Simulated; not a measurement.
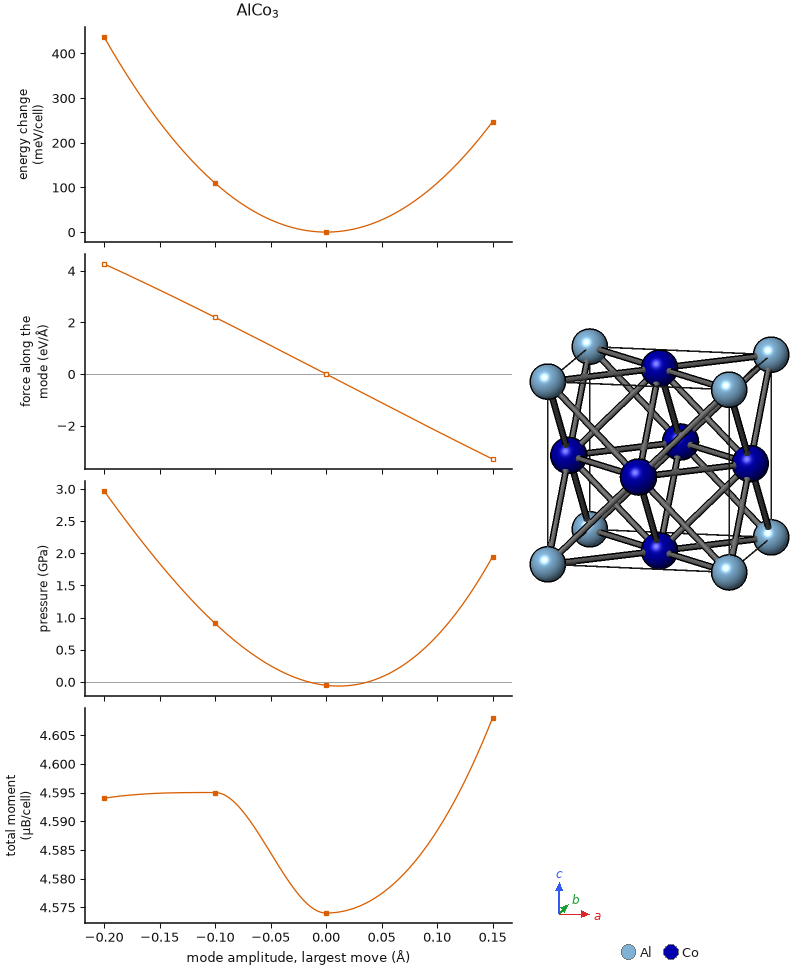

Plotted: energy change, force along the mode, pressure and total moment against mode amplitude for AlCo₃, space group Pm-3m (No. 221). The cell is drawn beside the plot.

Starting cell:
```xyz
4
Lattice="3.5864 0.0000 0.0000 0.0000 3.5864 0.0000 0.0000 0.0000 3.5864" Properties=species:S:1:pos:R:3 pbc="T T T"
Al    0.0000    0.0000    0.0000
Co    1.7932    1.7932    0.0000
Co    1.7932    0.0000    1.7932
Co    0.0000    1.7932    1.7932
```

Displacement pattern for amplitude 1 (x, y, z for each atom, in the order of the cell):
```tsv
atom	x	y	z
Al1	0.00	0.00	0.00
Co2	0.00	-1.00	0.00
Co3	0.00	0.00	0.00
Co4	0.00	1.00	0.00
```

Computed with an electronic-structure code: a normal mode of the cell frozen into a crystal at growing amplitude, by plane-wave density functional theory with PAW datasets, free energies less that of the undisturbed cell, pressure positive in compression; scalar-relativistic. Level: r2SCAN, collinear spin.

- wave cutoff: 500 eV
- k mesh: 14×14×14
- occupations: Gaussian
- smearing width: 0.15 eV
- k shift: (0, 0, 0) (mesh steps)
- start: relaxed

Q: Is the starting structure at a minimum along this coordinate?

A: Yes: the energy rises on both sides of the starting structure, which is therefore a minimum along this path.

Q: What does the force along the mode do across the range?

A: It falls from 4.26 eV/Å at mode amplitude −0.20 Å to −3.29 eV/Å at 0.15 Å, and changes sign near 0.00 Å.

Note: state may not be the lowest.

The computed values:

```json
{"mode amplitude, largest move (Å)": "-0.20", "energy change (meV/cell)": "436.9", "force along the mode (eV/Å)": "4.26", "pressure (GPa)": "2.969", "total moment (μB/cell)": "4.594"}
{"mode amplitude, largest move (Å)": "-0.10", "energy change (meV/cell)": "109.7", "force along the mode (eV/Å)": "2.20", "pressure (GPa)": "0.909", "total moment (μB/cell)": "4.595"}
{"mode amplitude, largest move (Å)": "0.00", "energy change (meV/cell)": "0.0", "force along the mode (eV/Å)": "0.00", "pressure (GPa)": "-0.054", "total moment (μB/cell)": "4.574"}
{"mode amplitude, largest move (Å)": "0.15", "energy change (meV/cell)": "247.1", "force along the mode (eV/Å)": "-3.29", "pressure (GPa)": "1.947", "total moment (μB/cell)": "4.608"}
```

Run times: 3 of the runs behind this (r2SCAN single point; inputs of 4 atoms) took 2.9 to 3.1 min of wall time each, on 2 threads of Intel Xeon Platinum 8488C (Sapphire Rapids). Launch command: `dft run input.yaml --threads 2 --pin off --max-ram 5120MiB --backend cpu --events-out ev --progress --plain --runs-dir out`. The hosts were shared, so the times are rough. The program was a development build.
